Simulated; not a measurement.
Two G0W0 runs on TiPbO3 (P4mm).

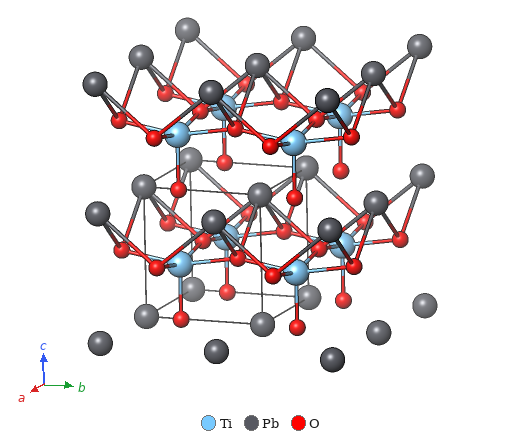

The structure (titanium blue, lead dark grey, oxygen red). Bonds to atoms that aren't drawn are left out. 2×2×2 cells are drawn. Some periodic images of atoms are drawn too.

It takes space group P4mm (No. 99, tetragonal). The conventional cell has a = 3.899 Å, b = 3.899 Å, c = 4.150 Å, α = 90.00°, β = 90.00°, γ = 90.00°. Ti has 5 O at 1.76 to 1.98 Å nearest. Nearest to Pb lie 8 O at 2.52 to 2.80 Å. O has 2 Ti at 1.76 to 2.39 Å and 4 Pb at 2.80 Å nearest. Nearest to O lie 2 Ti at 1.98 Å and 2 Pb at 2.52 Å. Farther neighbours and most contacts between anions are not listed.

```yaml
crystal:
  lattice:
    - [3.89920, 0.00000, 0.00000]
    - [0.00000, 3.89920, 0.00000]
    - [0.00000, 0.00000, 4.14990]
  atoms:
    - { symbol: Ti, position: [0.50000, 0.50000, 0.53820] }
    - { symbol: Pb, position: [0.00000, 0.00000, 0.00000] }
    - { symbol: O, position: [0.50000, 0.50000, 0.11300] }
    - { symbol: O, position: [0.50000, 0.00000, 0.61500] }
    - { symbol: O, position: [0.00000, 0.50000, 0.61500] }
```

The cell and positions come from the Crystallography Open Database and are kept as given unless a step says otherwise. Spin-orbit coupling is left out unless a run names it. PAW set soft_2, made with PBE.

The first (start LDA, 4×4×4 mesh, 499 empty bands, screening to 230 eV; 1 × NVIDIA H100 80GB HBM3 (shared by 6 runs) with 3 threads of AMD EPYC 7R13 (Zen 3), shared host) gave, on its mesh: starting gap 1.70 eV, G0W0 gap 3.39 eV, RPA ε∞ (mean) 7.15, 25 s.

**Question.** The second changes empty bands from 499 to 232 and screening cutoff (eV) from 230.0 to 138. What does it give?

It gave: starting gap 1.70 eV, G0W0 gap 3.28 eV, RPA ε∞ (mean) 7.17, 13 s. The G0W0 gap moves by −0.11 eV, +0.00 eV from the start and −0.11 eV from the correction. Σc changes by +0.27 eV at the valence top and +0.16 eV at the conduction bottom, and Σx − Vxc between them by +0.00 eV.

Limits: not at the basis limit; no spin-orbit coupling; coarse k mesh.

[Paths, hosts, dates, memory and timing lines, banners, echoed tables and standing remarks are left out of the program output.]

[Logs are printed without paths, hosts, clocks, repeated set-up lines and the standing remarks that a program may print on its own settings, such as how far it seeks lower states.]

[Runs of the session that timed out or met a known fault of the program may be left out.]

[Cells called generated may have been cut or substituted from an entry of the Crystallography Open Database or the Materials Project.]

[Hosts, paths, dates, database ids (printed as entryN), source tags and the programs' standing remarks are cut or masked in the printed files.]
